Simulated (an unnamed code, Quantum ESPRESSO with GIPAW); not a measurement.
**ZnF2: NMR parameters from first principles**

The task is to compute NMR shifts of ZnF2 site by site and to simulate its spectra.

**The experiment to be reproduced.** 19F isotropic shift -200.7 ppm, in “NMR parameters in alkali, alkaline earth and rare earth fluorides from first principle calculations” (2011; arXiv:1105.1645), quoting earlier work. Shifts are on the scales named with the reference lines below.

Method: DFT, PBE, plane-wave PAW (pslibrary 1.0.0 recipes), scalar-relativistic, GIPAW; a patched development version of the program, in Quantum ESPRESSO with GIPAW 8.0dev (patched build).

Most raw output is cut from this account.

**1. The starting structure**

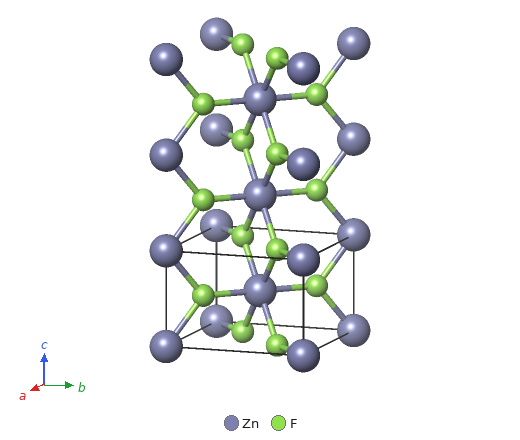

Start, viewed slightly off an axis; zinc blue, fluorine green. 1×1×3 cells are drawn. Some periodic images of atoms are drawn too.

The cell is an entry of the Crystallography Open Database.

**2. Ground state**

GIPAW is a response on top of the ground state, so the wavefunctions come first. Their errors pass straight into the induced current, hence the tight threshold. No empty states are asked for: the response is solved without them. The mesh has a spacing of 0.34 Å⁻¹ at most. The PAW files were made with ld1.x from the pslibrary 1.0.0 recipes, with GIPAW reconstruction switched on (the recipe of F slightly mended, as the packaged one fails to give a sound file).

File scf.in:

```
&control
  calculation = 'scf'
  prefix = 'x'
  outdir = './tmp/'
  pseudo_dir = './'
/
&system
  ibrav = 0
  nat = 6
  ntyp = 2
  ecutwfc = 55
  ecutrho = 330
  nbnd = 26
/
&electrons
  conv_thr = 1.0d-10
  mixing_beta = 0.7
  electron_maxstep = 100
/
ATOMIC_SPECIES
  Zn 65.380 Zn.pbe-dn-kjpaw_psl.1.0.0-gipaw.UPF
  F 18.998 F.pbe-n-kjpaw_psl.1.0.0-gipaw.UPF
CELL_PARAMETERS angstrom
  4.70480000 0.00000000 0.00000000
  0.00000000 4.70480000 0.00000000
  0.00000000 0.00000000 3.13380000
ATOMIC_POSITIONS crystal
  Zn 0.50000000 0.50000000 0.50000000
  Zn 0.00000000 0.00000000 0.00000000
  F 0.80240000 0.19760000 0.50000000
  F 0.69760000 0.69760000 0.00000000
  F 0.19760000 0.80240000 0.50000000
  F 0.30240000 0.30240000 0.00000000
K_POINTS automatic
  4 4 6 1 1 1
```

Started as:

```bash
> mpirun -np 4 pw.x -nk 4 -in scf.in > scf.out
```

It converged in 11 cycles to an estimated accuracy of 9e-11 Ry, on 9 irreducible k-points.

**3. GIPAW: job nmr**

A uniform field breaks periodicity, so gipaw.x applies it as a wave of small q and takes the limit. It solves for the first-order states, builds the induced current and gets the field at each nucleus by Biot–Savart; the PAW spheres add what the smooth waves miss near the nuclei. pawproj makes the reconstruction use the PAW data sets' own projectors.

File nmr.in:

```
&inputgipaw
  job = 'nmr'
  prefix = 'x'
  tmp_dir = './tmp/'
  restart_mode = 'from_scratch'
  verbosity = 'low'
  q_gipaw = 0.01
  spline_ps = .true.
  conv_threshold = 1.0d-14
  use_nmr_macroscopic_shape = .false.
  pawproj(1) = .true.
  pawproj(2) = .true.
/
```

Started as:

```bash
> mpirun -np 4 gipaw.x -in nmr.in > nmr.out
```

The f-sum rule is met to 0.0094 of 35.5 (0.03 %). Converged shieldings require that this miss be small, but a small miss does not prove them.

From the symmetric part of each tensor, with principal values σ11 ≤ σ22 ≤ σ33: σ_iso is their mean, the span is σ33 − σ11 and the skew 3(σ_iso − σ22)/span. (gipaw.x prints an anisotropy in another convention.)

| site | atom no. | atoms in cell | σ_iso (ppm) | span (ppm) | skew |
| --- | --- | --- | --- | --- | --- |
| Zn | 1 | 2 | 1826 | 82 | 0.08 |
| F | 3 | 4 | 345.8 | 55.5 | -0.16 |

The macroscopic shape term is switched off. For a spherical sample the valence susceptibility of this run would add about 9 ppm to every site, a rough estimate, since the susceptibility converges slowly and lacks part of the PAW terms. Differences within the crystal don't depend on it, but shieldings of different compounds can't be compared to better than a few ppm without it.

In this run the largest span is that of Zn (site symmetry mmm), with principal values 1786, 1824 and 1868 ppm.

How the isotropic values are made up (ppm). The core part is that of the free atom's core; bare is the current of the smooth valence states; the last two are what the PAW spheres add to the diamagnetic and the paramagnetic current:

| site | core | bare | reconstruction, dia | reconstruction, para |
| --- | --- | --- | --- | --- |
| Zn | 2275.7 | 37.9 | 216.1 | -704.1 |
| F | 306.4 | 98.1 | 43.0 | -101.7 |

**4. Quadrupolar couplings**

67Zn has a quadrupole moment, which couples to the field gradient and broadens the lines. The gradient is a property of the ground-state density and needs no response; it is taken from a second code that counts the whole PAW charge. C_Q = eQV_zz/h, with Q = 0.122 barn for 67Zn.

This step: DFT, PBE, plane-wave PAW, default files (PAW set soft_2), scalar-relativistic, field gradients (unnamed code), on the same atoms.

The gradients were asked for in a first single point on this cell, whose log ends:

```text
[... set-up, SCF cycles and energies left out ...]
--- PAW observables at the nuclei: V_zz in 10²¹ V/m², potentials from the cell's mean, atoms counted from 1 ---
  atom   1  Zn V_zz =    +2.166157   η = 0.1662   by run symmetry: allowed   C_q = +6.3900 MHz
  atom   2  Zn V_zz =    +2.166157   η = 0.1662   by run symmetry: allowed   C_q = +6.3900 MHz
  atom   3  F  V_zz =    -8.992959   η = 0.4394   by run symmetry: allowed
  atom   4  F  V_zz =    -8.992959   η = 0.4394   by run symmetry: allowed
  atom   5  F  V_zz =    -8.992959   η = 0.4394   by run symmetry: allowed
  atom   6  F  V_zz =    -8.992959   η = 0.4394   by run symmetry: allowed
[the lines on potentials at the nuclei are left out]
```

Run time: 0.81 s. Hardware: 4 threads of Intel Xeon Platinum 8488C (Sapphire Rapids), shared host; peak memory 0.47 GiB.

gipaw.x (job efg) gives them too; on PAW files it lacks the augmentation charge of neighbouring atoms. V_zz in 10²¹ V/m²:

| site | unnamed code | gipaw.x | η_Q, first | η_Q, second |
| --- | --- | --- | --- | --- |
| Zn | 2.166 | 1.804 | 0.17 | 0.49 |
| F | -8.993 | -11.903 | 0.44 | 0.51 |

Among gradients over 0.05 the ratio is farthest from one on F, by 32 %; the first column is used below.

Among nuclei of half-integer spin the second-order effect is largest for 67Zn on Zn (spin 5/2, C_Q 6.39 MHz): at 9.4 T it moves the centre of gravity of the MAS line by -393 ppm from δ_iso, and by a quarter of that at twice the field, by δ_Q = −(3/40)(C_Q/ν0)²(1 + η²/3)[I(I+1) − 3/4]/[I²(2I−1)²] × 10⁶ ppm with ν0 = 25.1 MHz.

**5. Sites, surroundings and shifts**

Spectra are read against a reference compound, and shifts rise as shieldings fall. A slope other than one corrects for the functional's tendency to overstate or understate differences of shielding.

To turn shieldings into shifts, lines fitted to measured solids are used. 19F: δ = (115.2 − σ) / 1.188, zero at CFCl3, fitted to 6 measured values, from BaF2, CdF2, KF, LiF, MgF2 and NaF, with a scatter of 6.4 ppm r.m.s. (this compound left out) (CaF2 fall off this line, as semilocal functionals put their cations' empty d or f shells too low, and are left out), on σ without the shape term. Kinds of site that fitted badly were split off after the misses were seen, so the scatter is that of the points kept.

Covalently bonded atoms count as neighbours within 1.18 times the sum of their radii. Otherwise a cation's neighbours lie within 1.2 times its shortest bond (1.3 for large cations, each anion's radius taken off where they differ), and an anion's are the cations that count it.

| site | atom no. | atoms in cell | surroundings | bonds (Å) | δ_iso (ppm) | C_Q (MHz) | η_Q |
| --- | --- | --- | --- | --- | --- | --- | --- |
| Zn | 1 | 2 | ZnF6 | 2.01 to 2.05 | - | 6.39 | 0.17 |
| F | 3 | 4 | bound to Zn3 | 2.01 to 2.05 | -194.1 | - | - |

Simulated spectrum, 19F MAS at 25 kHz, 9.4 T (376.7 MHz), lines broadened by 2 ppm; rigid lattice, with dipolar and J couplings left out: a single narrow line at -194.1 ppm.

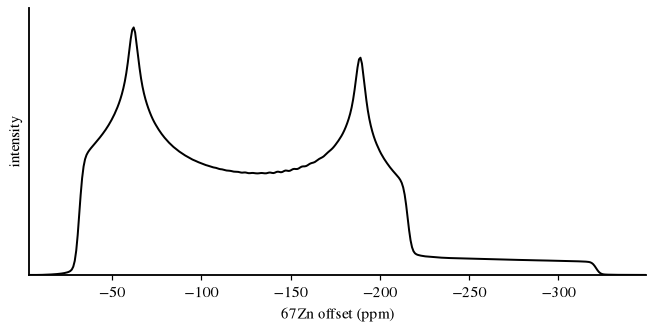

Simulated spectrum: 67Zn fast MAS, 16.4 T (43.8 MHz), central transition to second order, lines broadened by 4.1 ppm; the axis counts ppm from the isotropic position of Zn, as −Δσ; rigid lattice, with dipolar and J couplings and satellite transitions left out. Most prominent maxima (ppm: height): -62: 1.00, -189: 0.88.

**6. Other settings and structures**

Each row names what was changed: another mesh tests the sampling of the zone; another functional shows how far the paramagnetic term hangs on the exchange-correlation form; another cutoff tests the basis.

Changes of σ_iso (ppm) against the run above (PBE, cutoffs 55 and 330 Ry, mesh 4×4×6). A run is marked as doubtful where the f-sum miss passes 0.015 electrons, or that much for each three atoms in larger cells (with Tl, Pb, Hg, Bi or Sn a third of that, or a mesh spacing over 0.26 Å⁻¹), or where the susceptibility is unphysically large.

| run | f-sum miss | Zn | F |
| --- | --- | --- | --- |
| mesh 5×5×7 | 0.0099 | -0.1 | -0.5 |
| LDA | 0.0089 | -47.0 | -15.8 |
| cutoffs 40 and 320 Ry (marked) | 0.057 | -0.5 | +0.1 |
| mesh 3×3×4 (coarse on purpose) | 0.018 | +1.2 | +5.1 |
| Wu-Cohen | 0.0090 | -20.6 | -6.5 |
| cutoffs 70 and 420 Ry | 0.0012 | +0.4 | -0.3 |

The largest move is -47.0 ppm, on Zn, from LDA.

**7. Calculated and measured**

| quantity | site | measured | calculated | difference |
| --- | --- | --- | --- | --- |
| 19F isotropic shift (ppm) | F | -200.7 | -194.1 | +6.6 |

**8. What came out**

```
19F shift                         : -194.1 ppm
67Zn shielding without shape term : 1826 ppm
67Zn size of C_Q                  : 6.39 MHz
```

What this shows: 19F has one site (bound to Zn3), with isotropic shift -194.1 ppm. Verdict on the shifts: 19F good, missed by 6.7 ppm at most, 1.0 times the scatter of its line. Going to mesh 5×5×7 changes no isotropic shielding by more than 0.47 ppm, so the main run is converged in that respect. Going to cutoffs 70 and 420 Ry changes no isotropic shielding by more than 0.41 ppm, so the main run is converged in that respect. The cheaper run with mesh 3×3×4 is off by 5.1 ppm on F. The largest change with the functional is 47.0 ppm in absolute shielding; part of that drops out once each functional has its own reference line. This build of gipaw.x prints that it is not audited and that its numbers are no references by themselves. It also reports spline_ps as false although the input sets it; why was not traced.

[Logs are printed without paths, hosts, clocks, repeated set-up lines and the standing remarks that a program may print on its own settings, such as how far it seeks lower states.]

[Hosts, paths, dates, database ids (printed as entryN), source tags and the programs' standing remarks are cut or masked in the printed files.]

[Where no reference line passes its bar on scatter, no shift is given, so a measured shift of this compound may stand uncompared.]
